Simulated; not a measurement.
# The crystal structure of V₄GaSe₈

V₄GaSe₈ in the cubic space group F4̄3m, a = 10.157 Å. Cell and atoms were relaxed with r²SCAN with D4 dispersion.

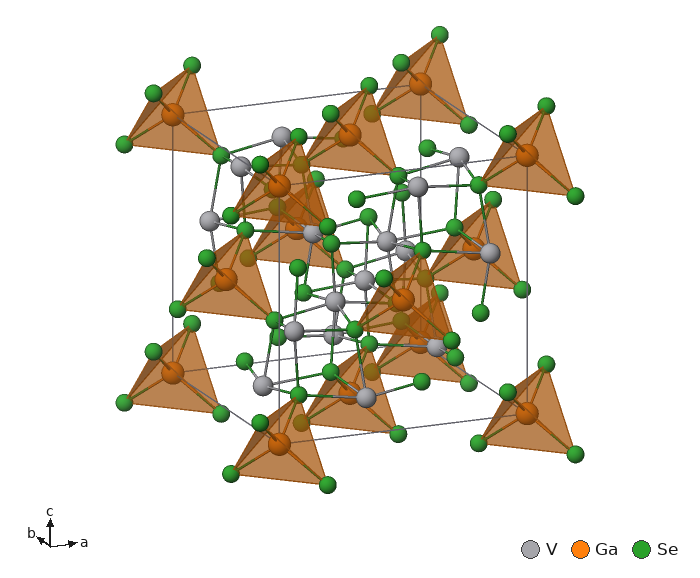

The Ga atoms sit inside the shaded polyhedra. The frame is the conventional cell. Atoms beyond the cell are drawn where they complete the neighbours of those inside.

Each V has six Se neighbours, three at 2.42 Å and three at 2.67 Å. Each Ga has four Se neighbours, 2.40 Å away, at the corners of a regular tetrahedron. No two GaSe₄ tetrahedra have an atom in common. Taken together, the bonds run through the whole crystal in three dimensions.

With 4 formula units in a cell of 1047.9 Å³ the density is 5.74 g/cm³. The relaxed cell's volume is 0.7 % larger than the measured one.

Cost of the run (cell relaxation, r2SCAN-D4, spin-polarised, V4GaSe8, 13 atoms, k-mesh 5×5×5, cutoff 500 eV): 6.1 min of wall time on 4 threads of Arm Neoverse V1, shared host.
